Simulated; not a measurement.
Geometry relaxation, with input and output: CdS

CdS (R3m, 2 atoms in the cell), computed with DFT PBE, scalar-relativistic, plane waves, PAW, no spin polarisation.

The structure derives from an entry of the Crystallography Open Database. It belongs to a series of runs on one base structure; here: film's bulk on the substrate's plane, third vector and atoms relaxed.

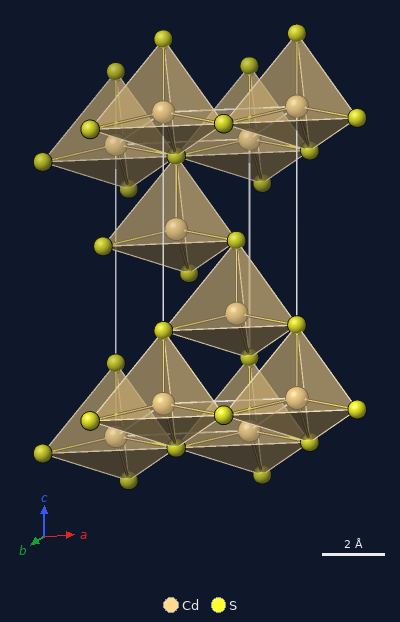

*The starting structure (polyhedral view of the cell 3 times as large as that of the calculation, set on its symmetry axes, seen at an oblique angle; polyhedra are completed across the faces of the cell).*

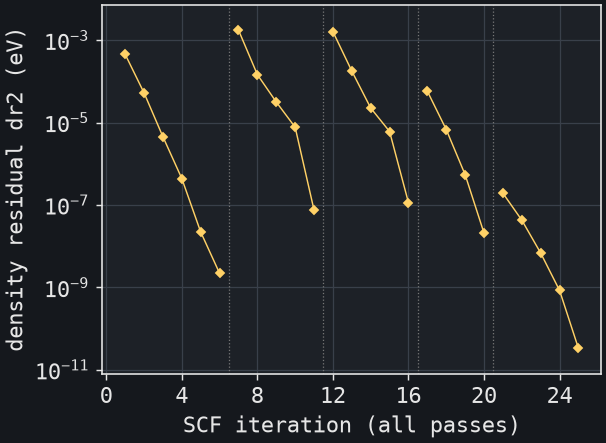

*Convergence of the self-consistent field: density residual dr2 against the SCF iteration. The dotted lines part the SCF passes of the relaxation: geometry steps, rejected trials and re-solves on a re-selected basis.*

The 5 passes take 4 to 6 iterations each, 25 in all.

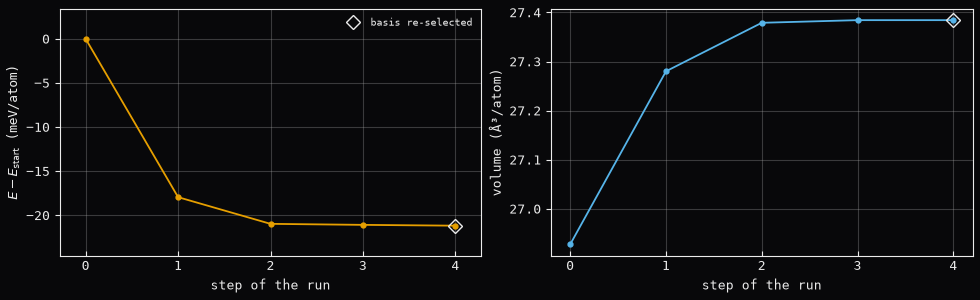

*Progress of the relaxation, step by step (the first geometry is step 0 here and step 1 in the log).*

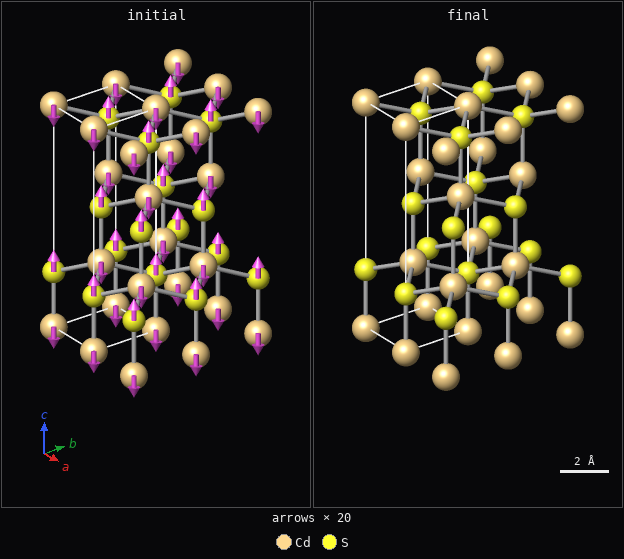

*Before (left) and after (right) the relaxation, at one scale (ball-and-stick view of the cell 3 times as large as that of the calculation, set on its symmetry axes, repeated 2 × 2 × 1, seen slightly off an axis). The pink arrows give the displacements (without the part carried along by the change of the cell), magnified 20 times.*

Over 3 geometry steps the energy falls by 21.1 meV per atom. The largest force component goes from 0.69 to 0.00048 eV/Å. The pressure goes from −0.89 to −2.51 GPa. The largest moves relative to the cell, 0.048 Å, are those of Cd1 and S2. Largest moves by element: S 0.048 Å, Cd 0.048 Å. The volume changes by +1.7 %, with a = b stay at 4.375 Å, c 9.748 → 9.913 Å (+1.7 %). Distances before and after: Cd1–S2 2.437 → 2.575 Å. The space group stays R3m (No. 160). A last SCF at the same geometry on a re-selected plane-wave basis shifts the energy by −0.1 meV per atom. (Atoms are counted from 1 in the order of the input.)

The input that produced these results follows, with the program's output.

Input file
```yaml
crystal:
  lattice:
    - [4.3746994688, 0.0, 0.0]
    - [-2.1873497344, 3.7886008739, 0.0]
    - [2.1873497344, -1.262866958, 3.2493826613]
  atoms:
    - { symbol: Cd, position: [0.0, 0.0, 0.0] }
    - { symbol: S, position: [0.75, 0.25, 0.75] }
basis:
  ecutwfc: 420
kpoints:
  mp_grid: { grid: [9, 9, 11] }
hamiltonian:
  xc: pbe
scf:
  occupations: { method: gaussian, width: 0.1 }
output:
  forces: true
  stress: true
  eigenvalues: true
relax:
  adjacent_minimum: "off"
  f_tol: 0.01
  max_steps: 50
  cell: { fix: [a, b, gamma], stress_tol: 0.1 }
```

Launched with:
```bash
dft run input.yaml --threads 1 --pin off --max-ram 2560MiB --backend cpu --events-out ev --progress --plain --runs-dir out
```

Log
```
Warning: crystal.symmetry: narrowed to the stabiliser of the k-point mesh — unitary ops 6 → 2; excluded 4 operations that carry a point of the 9×9×11 mesh (shift [0, 0, 0]) off the mesh (the run samples exactly the mesh kpoints.mp_grid names, as under crystal.symmetry.detect: false, and its converged state has the mesh's symmetry, not the crystal's; ε∞, the Born charges and the force constants of a linear response (`dielectric:` by the response, `phonons.method: dfpt`) are averaged over those of the crystal's operations that the state keeps within a tolerance, where `mesh_tensors`, `unaveraged_element` or `gamma_mean_max_change_ev_ang2` stands beside them; a row that `dielectric.field_direction` solves alone is averaged likewise, with nothing beside; a Γ-centred mesh of equal divisions is mapped onto itself by every operation and keeps the whole group, as does a half-shifted one under kpoints.further_shifts: images)
Engine: dft, x86_64-unknown-linux-gnu
Pseudopotentials: kind: paw
Pseudopotential: Cd, paw, valence charge 20, recommended cutoff 420 eV (normal), Cd.paw
Pseudopotential: S, paw, valence charge 6, recommended cutoff 420 eV (normal), S.paw
Functional definition: PBE
  parameter kappa = 0.804
  parameter beta = 0.06672455060314922
  exchange = pbe_x(kappa = kappa, mu = beta*pi^2/3)
  correlation = pbe_c(beta = beta)
Crystal: 2 atoms, lattice volume = 53.855 Å³
Basis set: ecut = 420 eV, 1043 PW (Γ), exchange–correlation on 60×60×60 points (8 copies of the dense FFT grid, shifted against one another)
Bands: 17, of which v1, the nominal top of the filled ones, is band 13 counted from 1 (12 counted from 0)
Symmetry: 2 space group operations
k-points: 250 of 891 (time reversal used)
Non-local potential: Cd, projectors of the file, l = 0: 3, l = 1: 2, l = 2: 2, l = 3: 1
Non-local potential: S, projectors of the file, l = 0: 2, l = 1: 2, l = 2: 2
PAW form: soft (Blöchl's): semilocal exchange-correlation on the pseudo side does not see the compensation charge
PAW one-centre angular grid: Cd, 590 points (default); XC on 64 Gauss nodes
PAW one-centre angular grid: S, 110 points (default); XC on 64 Gauss nodes
Initial density: superposition of atomic densities (neutral atoms: chi_scale 0, normalization atom), corrected by the library's trained network
Initial wavefunctions: pseudopotential atomic-orbital guess
Functional: x = pbe(κ = 0.804, μ = 0.2195149727645171), c = pbe(β = 0.06672455060314922)
SCF iter   1: F=—  HF=-9157.729759 eV  |F-HF|=—  |Δ(HF+E_count)|=         —  Δρ=7.05e-4  dr2=4.54e-4  ethr=1.77e-3  ⟨swp⟩=5.0  Hψ=20672  notcnv=0
preconditioner: auto → none  [insulator: Δε(μ)=0.898 eV  Ē_g=12.048 eV  σ=0.100 eV  W_gap=1.00  n_scr=14 (ndim 8)  ℏωp=21.5 eV  f_vac=0.158  D(μ)=0.00/eV (n_scr^D=0)  ε∞_Penn≈4.2]
SCF iter   2: F=—  HF=-9157.730359 eV  |F-HF|=—  |Δ(HF+E_count)|=   6.00e-4  Δρ=3.76e-4  dr2=5.27e-5  ethr=1.74e-6  ⟨swp⟩=2.7  Hψ=10260  notcnv=0
SCF iter   3: F=—  HF=-9157.730375 eV  |F-HF|=—  |Δ(HF+E_count)|=   1.61e-5  Δρ=1.28e-4  dr2=4.53e-6  ethr=2.03e-7  ⟨swp⟩=2.0  Hψ=6296  notcnv=0
SCF iter   4: F=—  HF=-9157.730394 eV  |F-HF|=—  |Δ(HF+E_count)|=   1.82e-5  Δρ=4.04e-5  dr2=4.39e-7  ethr=1.74e-8  ⟨swp⟩=2.0  Hψ=6500  notcnv=0
iter 5 did not close the SCF: its close was put off for the readings that it lacked (scf_convergence_deferred on its scf_iter line)
SCF iter   5: F=-9157.730396 eV  HF=-9157.730396 eV  |F-HF|=9.10e-8  |Δ(HF+E_count)|=   2.03e-6  Δρ=8.03e-6  dr2=2.21e-8  ethr=1.69e-9  ⟨swp⟩=2.0  Hψ=6500  notcnv=0
SCF iter   6: F=-9157.730396 eV  HF=-9157.730396 eV  |F-HF|=7.25e-9  |Δ(HF+E_count)|=   9.66e-8  Δρ=2.25e-6  dr2=2.20e-9  ethr=8.51e-11  ⟨swp⟩=2.0  Hψ=14750  notcnv=0
SCF 1 converged in 6 iterations: F = -9157.730396 eV  dr2 = 2.20e-9
  greatest PAW one-centre occupation: 1.000 electrons in one spin orbital (limit 2), on the Cd atom at site 0 (counted from 0), in its partial waves of l = 0
relax step   1: F+E_penalty+E_count = -9157.73039578 eV  Δ(F+E_penalty+E_count) = +0.000e0 eV  max|allowed force component| = 6.906e-1 eV/Å  Δτ_max = 0.0000 Å  P = -0.889 GPa  Ω = 53.855 Å³  fix = [a, b, gamma]  reactions: a -3.823, b -3.823 GPa; gamma +2.207 GPa/rad  (6 SCF iters, dr2 threshold 1.00e-7 eV, accepted)
Crystal: 2 atoms, lattice volume = 54.560 Å³
Basis set: ecut = 420 eV, 1049 PW (Γ), exchange–correlation on 60×60×60 points (8 copies of the dense FFT grid, shifted against one another)
Initial density: handed on by an earlier stage of this run
Initial wavefunctions: those handed on with the density
iter 1 solved again at ethr=7.23e-6 eV; its pass at ethr=3.10e-3 eV (dr2=1.88e-3 eV) is discarded
SCF iter   1: F=—  HF=-9157.766822 eV  |F-HF|=—  |Δ(HF+E_count)|=         —  Δρ=2.02e-3  dr2=1.76e-3  ethr=7.23e-6  ⟨swp⟩=1.1  Hψ=26316  notcnv=0
preconditioner: auto → none  [insulator: Δε(μ)=0.822 eV  Ē_g=11.973 eV  σ=0.100 eV  W_gap=1.00  n_scr=14 (ndim 8)  ℏωp=21.3 eV  f_vac=0.160  D(μ)=0.00/eV (n_scr^D=0)  ε∞_Penn≈4.2]
SCF iter   2: F=—  HF=-9157.766284 eV  |F-HF|=—  |Δ(HF+E_count)|=   5.38e-4  Δρ=8.00e-4  dr2=1.46e-4  ethr=6.77e-6  ⟨swp⟩=2.0  Hψ=6249  notcnv=0
SCF iter   3: F=—  HF=-9157.766283 eV  |F-HF|=—  |Δ(HF+E_count)|=   1.08e-6  Δρ=3.80e-4  dr2=3.16e-5  ethr=5.63e-7  ⟨swp⟩=2.7  Hψ=6500  notcnv=0
SCF iter   4: F=—  HF=-9157.766286 eV  |F-HF|=—  |Δ(HF+E_count)|=   3.16e-6  Δρ=1.21e-4  dr2=7.72e-6  ethr=1.22e-7  ⟨swp⟩=2.0  Hψ=6490  notcnv=0
SCF iter   5: F=-9157.766284 eV  HF=-9157.766284 eV  |F-HF|=1.57e-8  |Δ(HF+E_count)|=   2.03e-6  Δρ=1.65e-5  dr2=7.55e-8  ethr=7.69e-10  ⟨swp⟩=4.0  Hψ=21834  notcnv=0
SCF 2 converged in 5 iterations: F = -9157.766284 eV  dr2 = 7.55e-8
relax step   2: F+E_penalty+E_count = -9157.76628427 eV  Δ(F+E_penalty+E_count) = -3.589e-2 eV  max|allowed force component| = 2.399e-1 eV/Å  Δτ_max = 0.0244 Å  P = -2.072 GPa  Ω = 54.560 Å³  energy of the carried Pulay correction = -1.474e-4 eV  fix = [a, b, gamma]  reactions: a -3.866, b -3.866 GPa; gamma +2.232 GPa/rad  (5 SCF iters, dr2 threshold 2.00e-7 eV, accepted)
Crystal: 2 atoms, lattice volume = 54.758 Å³
iter 1 solved again at ethr=5.74e-6 eV; its pass at ethr=3.10e-3 eV (dr2=1.49e-3 eV) is discarded
SCF iter   1: F=—  HF=-9157.772716 eV  |F-HF|=—  |Δ(HF+E_count)|=         —  Δρ=2.24e-3  dr2=1.61e-3  ethr=5.74e-6  ⟨swp⟩=3.0  Hψ=25972  notcnv=0
preconditioner: auto → none  [insulator: Δε(μ)=0.771 eV  Ē_g=11.945 eV  σ=0.100 eV  W_gap=1.00  n_scr=14 (ndim 8)  ℏωp=21.3 eV  f_vac=0.157  D(μ)=0.00/eV (n_scr^D=0)  ε∞_Penn≈4.2]
SCF iter   2: F=—  HF=-9157.772319 eV  |F-HF|=—  |Δ(HF+E_count)|=   3.97e-4  Δρ=9.44e-4  dr2=1.78e-4  ethr=5.74e-6  ⟨swp⟩=2.0  Hψ=5761  notcnv=0
SCF iter   3: F=—  HF=-9157.772333 eV  |F-HF|=—  |Δ(HF+E_count)|=   1.45e-5  Δρ=3.09e-4  dr2=2.26e-5  ethr=6.84e-7  ⟨swp⟩=2.0  Hψ=4709  notcnv=0
SCF iter   4: F=—  HF=-9157.772337 eV  |F-HF|=—  |Δ(HF+E_count)|=   3.85e-6  Δρ=9.60e-5  dr2=6.07e-6  ethr=8.71e-8  ⟨swp⟩=2.0  Hψ=6500  notcnv=0
SCF iter   5: F=-9157.772336 eV  HF=-9157.772336 eV  |F-HF|=1.33e-8  |Δ(HF+E_count)|=   1.75e-6  Δρ=1.96e-5  dr2=1.14e-7  ethr=7.69e-10  ⟨swp⟩=4.0  Hψ=20982  notcnv=0
SCF 3 converged in 5 iterations: F = -9157.772336 eV  dr2 = 1.14e-7
relax step   3: F+E_penalty+E_count = -9157.77233556 eV  Δ(F+E_penalty+E_count) = -6.051e-3 eV  max|allowed force component| = 4.212e-2 eV/Å  Δτ_max = 0.0286 Å  P = -2.540 GPa  Ω = 54.758 Å³  energy of the carried Pulay correction = -1.883e-4 eV  fix = [a, b, gamma]  reactions: a -3.720, b -3.720 GPa; gamma +2.148 GPa/rad  (5 SCF iters, dr2 threshold 2.00e-7 eV, accepted)
Crystal: 2 atoms, lattice volume = 54.769 Å³
iter 1 solved again at ethr=1.96e-7 eV; its pass at ethr=3.10e-3 eV (dr2=5.09e-5 eV) is discarded
SCF iter   1: F=—  HF=-9157.772570 eV  |F-HF|=—  |Δ(HF+E_count)|=         —  Δρ=4.33e-4  dr2=5.77e-5  ethr=1.96e-7  ⟨swp⟩=3.1  Hψ=23944  notcnv=0
preconditioner: auto → none  [insulator: Δε(μ)=0.779 eV  Ē_g=11.946 eV  σ=0.100 eV  W_gap=1.00  n_scr=14 (ndim 8)  ℏωp=21.3 eV  f_vac=0.157  D(μ)=0.00/eV (n_scr^D=0)  ε∞_Penn≈4.2]
SCF iter   2: F=—  HF=-9157.772566 eV  |F-HF|=—  |Δ(HF+E_count)|=   3.51e-6  Δρ=1.82e-4  dr2=6.77e-6  ethr=1.96e-7  ⟨swp⟩=2.0  Hψ=5598  notcnv=0
SCF iter   3: F=—  HF=-9157.772567 eV  |F-HF|=—  |Δ(HF+E_count)|=   2.09e-8  Δρ=5.15e-5  dr2=5.44e-7  ethr=2.61e-8  ⟨swp⟩=1.6  Hψ=4424  notcnv=0
SCF iter   4: F=-9157.772567 eV  HF=-9157.772567 eV  |F-HF|=8.21e-9  |Δ(HF+E_count)|=   9.38e-8  Δρ=7.66e-6  dr2=2.08e-8  ethr=4.27e-10  ⟨swp⟩=5.1  Hψ=18492  notcnv=0
SCF 4 converged in 4 iterations: F = -9157.772567 eV  dr2 = 2.08e-8
relax step   4: F+E_penalty+E_count = -9157.77256659 eV  Δ(F+E_penalty+E_count) = -2.310e-4 eV  max|allowed force component| = 5.728e-4 eV/Å  Δτ_max = 0.0056 Å  P = -2.504 GPa  Ω = 54.769 Å³  energy of the carried Pulay correction = -1.906e-4 eV  fix = [a, b, gamma]  reactions: a -3.764, b -3.764 GPa; gamma +2.173 GPa/rad  (4 SCF iters, dr2 threshold 1.11e-7 eV, accepted)
Initial wavefunctions: pseudopotential atomic-orbital guess (no wavefunctions were taken with the density)
iter 1 solved again at ethr=1.14e-7 eV; its pass at ethr=3.10e-3 eV (dr2=2.97e-5 eV) is discarded
SCF iter   1: F=—  HF=-9157.772736 eV  |F-HF|=—  |Δ(HF+E_count)|=         —  Δρ=4.21e-5  dr2=1.93e-7  ethr=1.14e-7  ⟨swp⟩=3.0  Hψ=32111  notcnv=0
preconditioner: auto → none  [insulator: Δε(μ)=0.780 eV  Ē_g=11.946 eV  σ=0.100 eV  W_gap=1.00  n_scr=14 (ndim 8)  ℏωp=21.3 eV  f_vac=0.157  D(μ)=0.00/eV (n_scr^D=0)  ε∞_Penn≈4.2]
SCF iter   2: F=—  HF=-9157.772752 eV  |F-HF|=—  |Δ(HF+E_count)|=   1.64e-5  Δρ=1.81e-5  dr2=4.29e-8  ethr=7.40e-10  ⟨swp⟩=2.2  Hψ=7439  notcnv=0
SCF iter   3: F=—  HF=-9157.772752 eV  |F-HF|=—  |Δ(HF+E_count)|=   6.33e-8  Δρ=7.28e-6  dr2=6.82e-9  ethr=1.65e-10  ⟨swp⟩=2.0  Hψ=6022  notcnv=0
SCF iter   4: F=—  HF=-9157.772752 eV  |F-HF|=—  |Δ(HF+E_count)|=   1.08e-8  Δρ=1.35e-6  dr2=8.44e-10  ethr=2.62e-11  ⟨swp⟩=2.0  Hψ=7250  notcnv=0
SCF iter   5: F=-9157.772752 eV  HF=-9157.772752 eV  |F-HF|=6.55e-11  |Δ(HF+E_count)|=  9.64e-11  Δρ=4.51e-7  dr2=3.31e-11  ethr=1.00e-12  ⟨swp⟩=3.0  Hψ=15725  notcnv=0
SCF 5 converged in 5 iterations: F = -9157.772752 eV  dr2 = 3.31e-11
relax step   5: F+E_penalty+E_count = -9157.77275220 eV  Δ(F+E_penalty+E_count) = -1.856e-4 eV  max|allowed force component| = 4.787e-4 eV/Å  Δτ_max = 0.0000 Å  P = -2.505 GPa  Ω = 54.769 Å³  fix = [a, b, gamma]  reactions: a -3.765, b -3.765 GPa; gamma +2.174 GPa/rad  stress off target by 1.41e-2 GPa on what of the cell is left free  SCF on the basis re-selected at this cell (its energy is not comparable with the rows above)  (5 SCF iters)
basis re-selected at this cell: Δ(F+E_penalty+E_count) = -1.856e-4 eV, ΔP = -0.002 GPa vs the last step (what re-selecting the basis moved, of the pressure what is left beyond the Pulay correction that the steps carried, after the strain that the cell walked since its last selection, with what the two solves' SCF thresholds leave and, on support functions, any second-order correction that the steps lacked; it is no measure of the basis error at this ecutwfc). This SCF's stress stands 1.41e-2 GPa from its target on what of the cell is left free (relax.cell.stress_tol is 1.00e-1 GPa) and its largest allowed force component is 4.79e-4 eV/Å (relax.f_tol is 1.00e-2 eV/Å): within both
SCF converged after 5 iterations
Free energy (F): -9157.772752 eV
Harris-Foulkes:  -9157.772752 eV  (|F-HF|=6.55e-11)
Internal energy: -9157.772752 eV  (E = F + TS)
E sigma→0 (E₀):  -9157.772752 eV
Fermi energy:    6.095888 eV
--- Per-component energies (eV) ---
  E_band       = -535.107956
  E_kinetic    = 609.625861
  E_local      = -4156.763936  (includes V_loc(G=0)·N_el)
  E_nonlocal   = 62.278706
  E_hartree    = 1901.602704
  E_xc         = -272.754483
  E_vxc        = -307.547474  (∫ρ·V_xc dr)
  E_paw        = -4684.071666  (= ΣΔE_a)
  E_vpaw       = -545.906622  (= ΣTr[D̂ρ^β])
  E_aug_tail   = 0.000015  (compensation charges beyond the density's cutoff)
  E_ewald      = -2617.689954
  E_smearing   = -0.000000  (= −TS)
  E_closure    = -0.000000  (closes the sum)
  Σ components = -9157.772752   (vs F -9157.772752, Δ=0.00e0)
--- Forces (eV/Å), atoms counted from 1 ---
  atom   1  Cd     0.00000010    -0.00000006    -0.00047845
  atom   2  S     -0.00000010     0.00000006     0.00047897
  max |Σ_I F_I| component: 5.25e-7 eV/Å
--- Stress (GPa, compression-positive) ---
       -3.765053       0.000025      -0.000005
        0.000025      -3.765024       0.000003
       -0.000005       0.000003       0.014068
  P = ⅓ Tr σ = -2.5053 GPa (-25.053 kbar)
--- Band table (eV; the first three rows and the last of 250) ---
  k-point 0: bands = ["-95.5689", "-56.6418", "-56.6382", "-56.6382", "-6.2038", "-1.8330", "-1.8330", "-1.8181", "-1.4784", "-1.4784", "5.5195", "5.5195", "5.7057", "6.4856", "11.8655", "11.8655", "12.7858"]
  k-point 1: bands = ["-95.5689", "-56.6418", "-56.6382", "-56.6382", "-6.1728", "-1.8215", "-1.8215", "-1.7935", "-1.4797", "-1.4797", "5.1011", "5.4558", "5.4558", "7.0305", "11.9770", "11.9770", "12.4450"]
  k-point 2: bands = ["-95.5689", "-56.6419", "-56.6382", "-56.6382", "-6.0897", "-1.7930", "-1.7930", "-1.7106", "-1.4803", "-1.4803", "4.2037", "5.2936", "5.2937", "7.6842", "12.0023", "12.2115", "12.2115"]
  k-point 249: bands = ["-95.5689", "-56.6421", "-56.6384", "-56.6384", "-5.7514", "-1.6571", "-1.5854", "-1.5652", "-1.4160", "-1.1058", "2.0966", "3.9145", "4.1055", "9.1460", "10.2116", "14.0760", "15.2531"]
--- Relaxed structure (4 steps of the walk, 4 accepted, 1 SCFs on fresh bases) ---
  F+E_penalty+E_count = -9157.77275220 eV   max|allowed force component| = 4.787e-4 eV/Å   (the final SCF, on the basis selected at the relaxed cell)
  cell:  # Å, volume = 54.7687 Å³
    - [4.3746994687978225, 2.2729302276253096e-13, 1.8573231852792845e-6]
    - [-2.1873497343987145, 3.7886008739013164, -1.8573037531600445e-6]
    - [2.1873511139573267, -1.2628677544724398, 3.304498973730506]
  atoms:
    - { symbol: Cd, position: [0.004866505805548525, -0.00486650580554853, -0.014599385653469996] }
    - { symbol: S, position: [0.7451334941944516, 0.2548665058055486, 0.7645993856534702] }
```

Trajectory as extended XYZ (Å, eV, eV/Å), 5 frames, from step=1 to step=5
```
2
Lattice="4.3747 0.0000 0.0000 -2.1873 3.7886 0.0000 2.1873 -1.2629 3.2494" Properties=species:S:1:pos:R:3:forces:R:3 step=1 energy=-9157.73040 pressure_GPa=-0.89
Cd    0.0000    0.0000    0.0000    0.0000   0.0000  -0.6906
S     4.3747    0.0000    2.4370    0.0000   0.0000   0.6906
2
Lattice="4.3747 0.0000 0.0000 -2.1873 3.7886 -0.0000 2.1874 -1.2629 3.2919" Properties=species:S:1:pos:R:3:forces:R:3 step=2 energy=-9157.76628 pressure_GPa=-2.07
Cd    0.0000    0.0000   -0.0247    0.0000   0.0000  -0.2399
S     4.3747    0.0000    2.4937    0.0000   0.0000   0.2399
2
Lattice="4.3747 0.0000 0.0000 -2.1873 3.7886 -0.0000 2.1874 -1.2629 3.3039" Properties=species:S:1:pos:R:3:forces:R:3 step=3 energy=-9157.77234 pressure_GPa=-2.54
Cd    0.0000    0.0000   -0.0539    0.0000   0.0000   0.0422
S     4.3747    0.0000    2.5318    0.0000   0.0000  -0.0421
2
Lattice="4.3747 0.0000 0.0000 -2.1873 3.7886 -0.0000 2.1874 -1.2629 3.3045" Properties=species:S:1:pos:R:3:forces:R:3 step=4 energy=-9157.77257 pressure_GPa=-2.50
Cd    0.0000    0.0000   -0.0482    0.0000   0.0000  -0.0006
S     4.3747    0.0000    2.5266    0.0000   0.0000   0.0005
2
Lattice="4.3747 0.0000 0.0000 -2.1873 3.7886 -0.0000 2.1874 -1.2629 3.3045" Properties=species:S:1:pos:R:3:forces:R:3 step=5 energy=-9157.77275 pressure_GPa=-2.51
Cd    0.0000    0.0000   -0.0482    0.0000   0.0000  -0.0005
S     4.3747    0.0000    2.5266    0.0000   0.0000   0.0005
```

Summary

| quantity | value |
| --- | --- |
| outcome | converged |
| space group (tolerance 0.01 Å) | R3m (160) |
| electrons treated | 26 |
| free energy | −9157.7728 eV |
| Fermi energy | 6.096 eV |
| gap on the k-point mesh | 0.78 eV |
| pressure | −2.51 GPa |
| final volume | 54.77 Å³ |
| largest force (length of the vector) at the end | under 0.001 eV/Å |
| final cell | a = 4.375 Å, b = 4.375 Å, c = 4.159 Å, α = 121.73°, β = 58.27°, γ = 120.00° |
| hardware | 1 thread of Intel Xeon @ 2.50GHz (Skylake/Cascade Lake), 189 GiB of memory available, shared host |
| wall time | 3.6 min |
| peak memory | 0.56 GiB |

The program warns: the k-point mesh lowers the symmetry that the run can use.
